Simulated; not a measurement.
## Collinear magnetic orders of GdN

Aim: find out whether GdN carries moments, and which collinear order costs least.

Program: an electronic-structure code. Level of theory: PBEsol with U = 6 eV on Gd f; plane-wave spin-polarised DFT, collinear, default PAW files, self-consistent single point. Results are calculated unless marked as measured.

The database entry behind the starting cell differs from later determinations by our own check (about 0.3 % long), so it need not match the best structure at ambient conditions.

**1. Set-up**

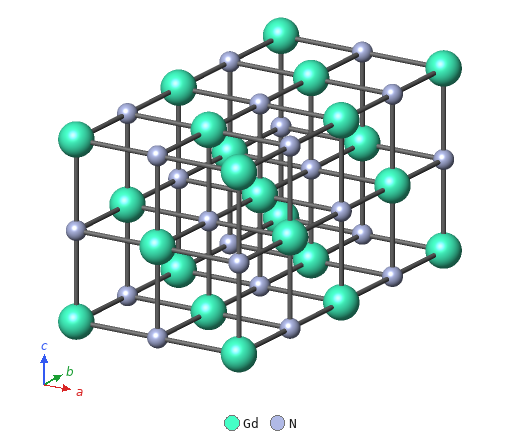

The cell as given, from a free direction (gadolinium teal, nitrogen light blue). 1×2×1 cells are drawn. This picture shows the conventional cell, with its axes. Some periodic images of atoms are drawn too.

**2. Order 1, typed as ferro +**

The density is converged from the given moments; the state reached depends on that start.

All moments start parallel, the simplest order.

File input.yaml:

```yaml
crystal:
  lattice:
    - [0.0, 2.4995, 2.4995]
    - [2.4995, 0.0, 2.4995]
    - [2.4995, 2.4995, 0.0]
  atoms:
    - { symbol: Gd, position: [0.0, 0.0, 0.0], spin: 7.0 }
    - { symbol: "N", position: [0.5, 0.5, 0.5] }
magnetization:
  spin_polarized: true
kpoints:
  mp_grid: { grid: [10, 10, 10] }
hamiltonian:
  xc: pbesol
  hubbard:
    sites: [{ species: Gd, l: f, u_eff: 6.0 }]
    projectors: ortho-atomic
scf:
  occupations: { method: fermi_dirac, width: 0.1 }
  lower_state_search: "off"
checkpoint:
  write: ground.run
  compress: false
  write_wavefunctions: false
  write_every: 100000
```

Command:

```console
dft run input.yaml --threads 4 --pin off --max-ram 8192MiB --backend cpu --events-out ev --progress --plain --runs-dir out
```

Numbers of over 12 decimals in the logs are rounded to 6 here.

Output:

```text
Engine: dft, aarch64-unknown-linux-gnu
Pseudopotentials: kind: paw
Pseudopotential: Gd, paw, valence charge 18, recommended cutoff 420 eV (normal), Gd.paw
Pseudopotential: N, paw, valence charge 5, recommended cutoff 420 eV (normal), N.paw
Functional definition: PBEsol
  exchange = pbesol_x
  correlation = pbesol_c
Crystal: 2 atoms, lattice volume = 31.231 Å³
Basis set: ecut = 420 eV, 609 PW (Γ)
Bands: 19, of which v1, the nominal top of the filled ones, is band 12 counted from 1 (11 counted from 0)
Symmetry: 48 space group operations
Space group: Fm-3m (ITA 225), of the structure as read, at distance tolerance 3.1e-5 Å
Magnetic group: BNS 225.116 (UNI 1618), of the structure as read, at distance tolerance 3.1e-5 Å
k-points: 47 of 1000
Non-local potential: Gd, projectors of the file, l = 0: 3, l = 1: 2, l = 2: 2, l = 3: 3
Non-local potential: N, projectors of the file, l = 0: 2, l = 1: 2, l = 2: 1
PAW form: soft (Blöchl's): semilocal exchange-correlation on the pseudo side does not see the compensation charge
PAW frozen core: Gd, regenerated for the run's functional, and the local potential with it (the file was generated under x = pbe(κ = 0.804, μ = 0.219515), c = pbe(β = 0.066725))
PAW frozen core: N, regenerated for the run's functional, and the local potential with it (the file was generated under x = pbe(κ = 0.804, μ = 0.219515), c = pbe(β = 0.066725))
PAW one-centre angular grid: Gd, 590 points (default); XC on 64 Gauss nodes
PAW one-centre angular grid: N, 110 points (default); XC on 64 Gauss nodes
Initial density: superposition of atomic densities (chi_scale 0.1, normalization cell, long waves kept (reshape's long-wave potential 0.00 eV rms))
Starting moments: Σ|m| = 7 μB on 1 of 2 sites
Initial wavefunctions: pseudopotential atomic-orbital guess
Functional: x = pbesol(κ = 0.804, μ = 0.123457), c = pbesol(β = 0.046)
SCF iter   1: F=—  HF=-9606.435574 eV  |F-HF|=—  |Δ(HF+E_count)|=         —  Δρ=3.01e-1 (↑2.47e-1 ↓3.01e-1)  dr2=9.29e-1  dr2_m=2.14e1  M=7.008 μB ∫|m|=7.449 μB  β_m=1.00  ethr=3.10e-3  ⟨swp⟩=5.2  Hψ=7335  notcnv=0
preconditioner: auto → none  [insulator: Δε(μ)=0.276 eV  Ē_g=13.997 eV  σ=0.100 eV  W_gap=0.60  n_scr=14 (ndim 8)  ℏωp=30.4 eV  f_vac=0.000  D(μ)=0.10/eV (n_scr^D=0)  ε∞_Penn≈5.7]
SCF iter   2: F=—  HF=-9603.062362 eV  |F-HF|=—  |Δ(HF+E_count)|=    3.37e0  Δρ=3.71e-2 (↑2.13e-2 ↓3.71e-2)  dr2=2.34e-1  dr2_m=1.29e-1  M=6.998 μB ∫|m|=7.388 μB  β_m=1.00  ethr=3.10e-3  ⟨swp⟩=2.5  Hψ=4264  notcnv=0  defer=138
preconditioner: auto → Kerker (q_TF=auto, 2.593 Å⁻¹)  [metal: Δε(μ)=0.085 eV  Ē_g=13.951 eV  σ=0.100 eV  W_gap=0.21  n_scr=14 (ndim 8)  ℏωp=30.4 eV  f_vac=0.000  D(μ)=0.11/eV (n_scr^D=0)]
spin=Collinear: Kerker preconditioning applied to the charge; magnetization (m = ρ↑ − ρ↓) channel mixes plain (no charge-response kernel on spin).
SCF iter   3: F=—  HF=-9606.049670 eV  |F-HF|=—  |Δ(HF+E_count)|=    2.99e0  Δρ=1.43e-2 (↑1.43e-2 ↓1.35e-2)  dr2=9.33e-2  dr2_m=1.78e-3  M=6.998 μB ∫|m|=7.328 μB  β_m=1.00  ethr=1.02e-3  ⟨swp⟩=3.0  Hψ=3474  notcnv=0  defer=138
SCF iter   4: F=—  HF=-9607.915518 eV  |F-HF|=—  |Δ(HF+E_count)|=    1.87e0  Δρ=5.30e-3 (↑5.30e-3 ↓3.71e-3)  dr2=1.53e-2  dr2_m=1.39e-3  M=6.999 μB ∫|m|=7.307 μB  β_m=0.30  ethr=4.06e-4  ⟨swp⟩=2.6  Hψ=3589  notcnv=0  defer=137
SCF iter   5: F=—  HF=-9608.792046 eV  |F-HF|=—  |Δ(HF+E_count)|=   8.77e-1  Δρ=2.90e-3 (↑2.79e-3 ↓2.90e-3)  dr2=2.73e-3  dr2_m=1.42e-3  M=6.998 μB ∫|m|=7.305 μB  β_m=1.00  ethr=6.66e-5  ⟨swp⟩=2.7  Hψ=3170  notcnv=0  defer=138
SCF iter   6: F=—  HF=-9609.195534 eV  |F-HF|=—  |Δ(HF+E_count)|=   4.03e-1  Δρ=1.18e-3 (↑1.17e-3 ↓1.18e-3)  dr2=7.24e-4  dr2_m=1.70e-4  M=6.998 μB ∫|m|=7.302 μB  β_m=1.00  ethr=1.19e-5  ⟨swp⟩=2.3  Hψ=3552  notcnv=0  defer=132
SCF iter   7: F=—  HF=-9609.386011 eV  |F-HF|=—  |Δ(HF+E_count)|=   1.90e-1  Δρ=1.12e-3 (↑1.12e-3 ↓4.80e-4)  dr2=1.14e-4  dr2_m=1.62e-4  M=6.999 μB ∫|m|=7.300 μB  β_m=0.30  ethr=3.15e-6  ⟨swp⟩=2.2  Hψ=3247  notcnv=0  defer=121
Mixer restart at iter 7: flushing history
spin-set hold released at iteration 7 (site moments contracting): the magnetisation degrees of freedom join the quasi-Newton model from the next iteration; the mixer history was flushed
SCF iter   8: F=—  HF=-9609.479081 eV  |F-HF|=—  |Δ(HF+E_count)|=   9.31e-2  Δρ=8.85e-4 (↑8.85e-4 ↓7.91e-4)  dr2=1.12e-5  dr2_m=1.91e-4  M=6.999 μB ∫|m|=7.299 μB  β_m=0.65  ethr=4.94e-7  ⟨swp⟩=2.5  Hψ=3290  notcnv=0  defer=118
SCF iter   9: F=—  HF=-9609.572583 eV  |F-HF|=—  |Δ(HF+E_count)|=   9.35e-2  Δρ=1.35e-3 (↑1.35e-3 ↓3.01e-4)  dr2=3.38e-4  dr2_m=1.83e-4  M=6.999 μB ∫|m|=7.296 μB  β_m=0.60  ethr=4.87e-8  ⟨swp⟩=3.4  Hψ=4669  notcnv=0  defer=116
SCF iter  10: F=—  HF=-9609.572348 eV  |F-HF|=—  |Δ(HF+E_count)|=   2.35e-4  Δρ=3.66e-4 (↑3.66e-4 ↓2.72e-4)  dr2=9.48e-6  dr2_m=2.67e-5  M=6.999 μB ∫|m|=7.296 μB  β_m=0.71  ethr=4.87e-8  ⟨swp⟩=3.0  Hψ=3686  notcnv=0  defer=116
SCF iter  11: F=—  HF=-9609.572367 eV  |F-HF|=—  |Δ(HF+E_count)|=   1.97e-5  Δρ=1.61e-4 (↑1.61e-4 ↓7.10e-5)  dr2=5.73e-6  dr2_m=3.19e-6  M=6.999 μB ∫|m|=7.296 μB  β_m=0.85  ethr=4.12e-8  ⟨swp⟩=2.0  Hψ=2822  notcnv=0  defer=110
SCF iter  12: F=—  HF=-9609.572368 eV  |F-HF|=—  |Δ(HF+E_count)|=   6.81e-7  Δρ=5.72e-5 (↑5.72e-5 ↓4.48e-5)  dr2=2.81e-6  dr2_m=6.94e-8  M=6.999 μB ∫|m|=7.297 μB  β_m=0.68  ethr=2.49e-8  ⟨swp⟩=2.0  Hψ=2390  notcnv=0  defer=110
SCF iter  13: F=-9609.572367 eV  HF=-9609.572367 eV  |F-HF|=1.38e-8  |Δ(HF+E_count)|=   7.12e-7  Δρ=7.13e-6 (↑5.89e-6 ↓7.13e-6)  dr2=5.64e-8  dr2_m=1.65e-9  M=6.999 μB ∫|m|=7.297 μB  ethr=4.35e-10  ⟨swp⟩=4.8  Hψ=6741  notcnv=0
SCF 1 converged in 13 iterations: F = -9609.572367 eV  dr2 = 5.64e-8
  greatest PAW one-centre occupation: 0.999 electrons in one spin orbital (limit 2), on the Gd atom at site 0 (counted from 0), in its partial waves of l = 0
SCF converged after 13 iterations
Magnetization: 6.9986 μB (14.9993 up, 8.0007 down)
Absolute magnetization: 7.2966 μB (∫|ρ↑−ρ↓|, with the PAW one-centre terms)
Spin contamination: 0.0303 ħ² per cell (⟨S²⟩ above its minimum at these occupations)
Per-site moments (μB) at R_I (Å): [(6.933284, 1.03104375), (-0.147281, 1.03104375)]
Free energy (F): -9609.572367 eV
Harris-Foulkes:  -9609.572367 eV  (|F-HF|=1.38e-8)
Internal energy: -9609.569032 eV  (E = F + TS)
E sigma→0 (E₀):  -9609.570700 eV
Entropy (-TS):   -0.003335 eV (-1.667 meV/atom)
Fermi energy:    14.218879 eV
--- Per-component energies (eV) ---
  E_band       = 40.266054
  E_kinetic    = 535.536553
  E_local      = -1908.257764  (includes V_loc(G=0)·N_el)
  E_nonlocal   = 332.061492
  E_hartree    = 777.360253
  E_xc         = -293.612131
  E_vxc        = -331.547576  (∫ρ·V_xc dr)
  E_hubbard    = 0.168098  (on-site DFT+U / exact-exchange correction)
  E_vhub       = -20.774154  (the Hubbard potential's part of the band-sum identity)
  E_paw        = -6466.434111  (= ΣΔE_a)
  E_vpaw       = -121.484971  (= ΣTr[D̂ρ^β])
  E_aug_tail   = 0.000089  (compensation charges beyond the density's cutoff)
  E_ewald      = -2587.080782
  E_core_change = 0.689270  (= ΣΔE_core)
  E_smearing   = -0.003335  (= −TS)
  E_closure    = -0.000000  (closes the sum)
  Σ components = -9609.572367   (vs F -9609.572367, Δ=0.00e0)
Occupation matrices written to <dir>
```

Run time: 1.1 s. Hardware: 4 threads of Arm Neoverse V2, shared host; peak memory 0.32 GiB.

Site moment by atom:

```tsv
atom	site moment (μB)
Gd1	6.93
N2	-0.15
```

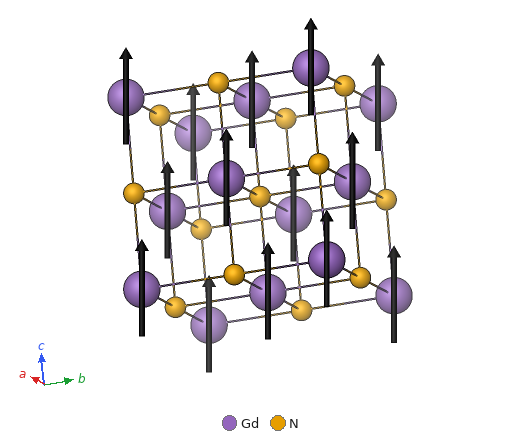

Site moment as arrows, the longest 6.93 μB. Up and down stand for the sign. Arrows give size and sign along the axis of quantisation, drawn up and down the page. Some periodic images of atoms are drawn too.

The run ends ferromagnetic, with moments up to 6.93 μB.

**3. Start 2: antiferro q=(0,1/2,1/2) +−**

Wavevectors q are in fractions of the reciprocal vectors of the first cell as typed.

Opposed moments come next; the k mesh has the same density, so that energies compare.

This order needs a doubled cell of 4 atoms.

input.yaml, the sections that differ from step 2:

```yaml
crystal:
  lattice:
    - [0.0, 2.4995, 2.4995]
    - [4.999, 0.0, 4.999]
    - [4.999, 2.4995, 2.4995]
  atoms:
    - { symbol: Gd, position: [0.0, 0.0, 0.0], spin: 7.0 }
    - { symbol: Gd, position: [0.0, 0.5, 0.0], spin: -7.0 }
    - { symbol: "N", position: [0.5, 0.0, 0.5] }
    - { symbol: "N", position: [0.5, 0.5, 0.5] }
kpoints:
  mp_grid: { grid: [10, 5, 10] }
# magnetization, hamiltonian, scf, checkpoint: as in step 2
```

Output:

```text
basis.fft_grid_basis auto: the FFT boxes are laid along the combinations [[1, 0, 0], [0, 1, -1], [-1, 0, 1]] of the cell's own vectors, 3.535, 3.535 and 4.999 Å long. The dense box has 24×24×36 points. Along the cell's own vectors, as sized, it would have 24×48×45, 2.50 times as many. basis.fft_grid_basis: typed keeps the cell's own vectors: state it where this run's energies or levels are differenced outside the engine with another run's, or held beside a run that keeps those vectors.
[...]
Crystal: 4 atoms, lattice volume = 62.463 Å³
Basis set: ecut = 420 eV, 1229 PW (Γ), FFT grids on a1, a2−a3, −a1+a3
Bands: 36, of which v1, the nominal top of the filled ones, is band 23 counted from 1 (22 counted from 0)
Symmetry: 16 space group operations
[...]
k-points: 63 of 500
[...]
Starting moments: Σ|m| = 14 μB on 2 of 4 sites
Starting magnetic order: antiferromagnet; a translation exchanges its spin sublattices: spin-degenerate at every k-point
[...]
SCF iter   1: F=—  HF=-19213.270920 eV  |F-HF|=—  |Δ(HF+E_count)|=         —  Δρ=2.76e-1 (↑2.76e-1 ↓2.76e-1)  dr2=1.76e0  dr2_m=4.29e1  M=0.000 μB ∫|m|=14.474 μB  β_m=1.00  ethr=3.10e-3  ⟨swp⟩=5.4  Hψ=8656  notcnv=0  defer=28
[...]
SCF iter  15: F=-19219.121992 eV  HF=-19219.121992 eV  |F-HF|=6.78e-9  |Δ(HF+E_count)|=   1.53e-7  Δρ=3.92e-6 (↑3.92e-6 ↓3.92e-6)  dr2=2.75e-8  dr2_m=1.86e-9  M=0.000 μB ∫|m|=14.261 μB  ethr=2.17e-10  ⟨swp⟩=2.1  Hψ=6063  notcnv=0
SCF 1 converged in 15 iterations: F = -19219.121992 eV  dr2 = 2.75e-8
[...]
SCF converged after 15 iterations
Magnetization: 0.0000 μB (23.0000 up, 23.0000 down)
Absolute magnetization: 14.2607 μB (∫|ρ↑−ρ↓|, with the PAW one-centre terms)
[...]
Per-site moments (μB) at R_I (Å): [(6.918417, 1.03104375), (-6.918417, 1.03104375), (0.052618, 1.03104375), (-0.052618, 1.03104375)]
Free energy (F): -19219.121992 eV
[...]
Internal energy: -19219.113595 eV  (E = F + TS)
E sigma→0 (E₀):  -19219.117793 eV
Entropy (-TS):   -0.008398 eV (-2.099 meV/atom)
Fermi energy:    14.128515 eV
[...]
Occupation matrices written to <dir>
```

The job ended after 2.8 s (4 threads; peak memory 0.53 GiB; 10 s of CPU time).

Site moment by atom:

```tsv
atom	site moment (μB)
Gd1	6.92
Gd2	-6.92
N3	0.05
N4	-0.05
```

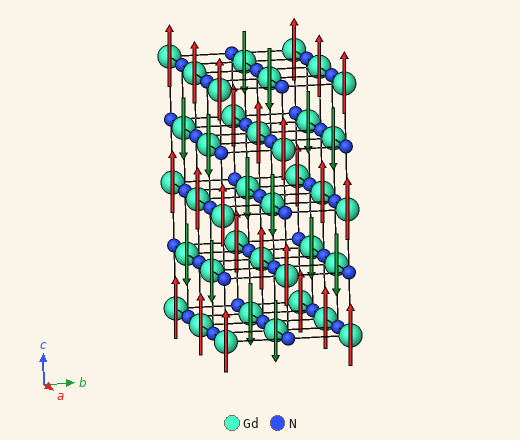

Site moment as arrows, the longest 6.92 μB. Up and down stand for the sign. Arrows give size and sign along the axis of quantisation, drawn up and down the page. The two directions have two colours. 2×1×2 conventional cells are drawn. Some periodic images of atoms are drawn too.

The run ends antiferromagnetic, with moments up to 6.92 μB, 5.69 meV an atom above the first run in free energy.

**4. Run 3 (antiferro q=(0,0,1/2) +−)**

A self-consistent run from these starting moments shows which magnetic state they lead to.

The cell is doubled to 4 atoms to hold this order.

This run holds the same structure in another cell (b 7.070 → 3.535 Å, c 6.122 → 7.070 Å, α 30.0 → 60.0°, β 54.7 → 60.0°).

input.yaml, the sections that differ from step 3:

```yaml
crystal:
  lattice:
    - [0.0, 2.4995, 2.4995]
    - [2.4995, 0.0, 2.4995]
    - [4.999, 4.999, 0.0]
  atoms:
    - { symbol: Gd, position: [0.0, 0.0, 0.0], spin: 7.0 }
    - { symbol: Gd, position: [0.0, 0.0, 0.5], spin: -7.0 }
    - { symbol: "N", position: [0.5, 0.5, 0.25] }
    - { symbol: "N", position: [0.5, 0.5, 0.75] }
kpoints:
  mp_grid: { grid: [10, 10, 5] }
# magnetization, hamiltonian, scf, checkpoint: as in step 3
```

Output:

```text
[...]
Crystal: 4 atoms, lattice volume = 62.463 Å³
Basis set: ecut = 420 eV, 1219 PW (Γ)
Bands: 36, of which v1, the nominal top of the filled ones, is band 23 counted from 1 (22 counted from 0)
Symmetry: 12 space group operations
[...]
k-points: 58 of 500
[...]
Starting moments: Σ|m| = 14 μB on 2 of 4 sites
[...]
Per-site moments (μB) at R_I (Å): [(6.923906, 1.03104375), (-6.923906, 1.03104375), (-5.591290123049821e-17, 1.03104375), (2.135666751351302e-17, 1.03104375)]
Free energy (F): -19219.124162 eV
[...]
Internal energy: -19219.115799 eV  (E = F + TS)
E sigma→0 (E₀):  -19219.119981 eV
Entropy (-TS):   -0.008363 eV (-2.091 meV/atom)
Fermi energy:    14.114704 eV
[...]
Occupation matrices written to <dir>
[key lines of the parts left out:]
SCF converged after 19 iterations
Magnetization: 0.0000 μB (23.0000 up, 23.0000 down)
```

The job ended after 3.1 s (4 threads; peak memory 0.52 GiB).

Site moment by atom:

```tsv
atom	site moment (μB)
Gd1	6.92
Gd2	-6.92
N3	0.00
N4	0.00
```

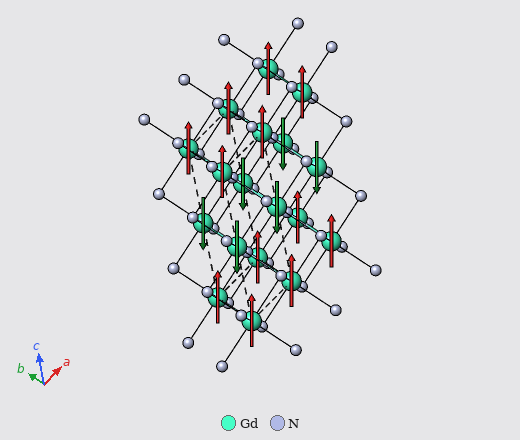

Site moment as arrows, the longest 6.92 μB. Up and down stand for the sign. Arrows give size and sign along the axis of quantisation, drawn up and down the page. The two directions have two colours. 2×1×1 cells are drawn. Some periodic images of atoms are drawn too.

The run ends antiferromagnetic, with moments up to 6.92 μB, 5.14 meV an atom above the first run in free energy.

**5. The states side by side**

Lowest of the starts tried; no proof of the ground state. Ranking, by row:

```tsv
typed order	final state	order kept	energy over the lowest (meV an atom)	energy (meV a magnetic atom)	largest moment (μB)	net moment (μB a cell)	atoms
ferro +	ferromagnetic	yes	0	0	6.933	6.999	2
antiferro q=(0,0,1/2) +-	antiferromagnetic	yes	5.143	10.29	6.924	0	4
antiferro q=(0,1/2,1/2) +-	antiferromagnetic	yes	5.686	11.37	6.918	0	4
```

**6. Against a Heisenberg model**

Couplings from a run on the lowest state (constrained moments), the nearest shells, then any above a tenth of the largest J:

```tsv
pair	distance (Å)	mean J (meV)	range within the shell (meV)
Gd–Gd	3.53	0.642	0
Gd–Gd	5.00	0.102	0
Gd–Gd	6.12	0.0107	0
Gd–Gd	7.07	0.0339	0
Gd–Gd	7.90	0.0201	0
Gd–Gd	8.66	0.00211	0
Gd–Gd	9.35	0.00234	0
Gd–Gd	10.00	0.00623	0
```

With E = −Σ J e·e over ordered pairs, summed pair by pair out to 11.18 Å, the orders cost (meV a magnetic atom):

```tsv
typed order	self-consistent	from the couplings
ferro +	0.0	0.0
antiferro q=(0,0,1/2) +-	10.3	10.2
antiferro q=(0,1/2,1/2) +-	11.4	11.6
```

**7. Results**

```yaml
lowest_state_found: ferromagnetic (typed ferro +)
largest_site_moment_in_that_state: 6.93 μB
net_moment_a_cell_in_that_state: 7 μB
next_state: antiferromagnetic, 10.3 meV a magnetic atom higher
```

What this shows: Of the runs that finished, the ferromagnetic state from the start «ferro +» lies lowest, with moments up to 6.93 μB, 10 meV a magnetic atom below the next, an antiferromagnetic state. The moments on Gd change by no more than 1 % between the orders, so they keep their size. The couplings rank the orders as the self-consistent runs do; the largest miss is 0.215 meV, on an order at 11.4 meV.

Caveats: Only free energies at a smearing of 0.1 eV are compared; with states at the Fermi level the differences shift at zero width. Only 3 distinct end states were reached, which is no proof of the ground state: further patterns and wavevectors are not in the ranking. The cell is a database entry; whether it is the phase that this substance takes at low temperature was not checked, so the results belong to this structure alone. The program's own search for lower states was off in the run that this rests on. The 4f shell is half filled, so it carries no orbital moment to first order.

[Logs and program files are shortened in this print: banners, set-up blocks, solver, clock and traceback lines can be left out without a mark of their own.]

[Logs are printed without paths, hosts, clocks, repeated set-up lines and the standing remarks that a program may print on its own settings, such as how far it seeks lower states.]

[Hosts, paths, dates, database ids (printed as entryN), source tags and the programs' standing remarks are cut or masked in the printed files.]

[Where a cell is said to come from a database of computed structures, the database is the Materials Project.]
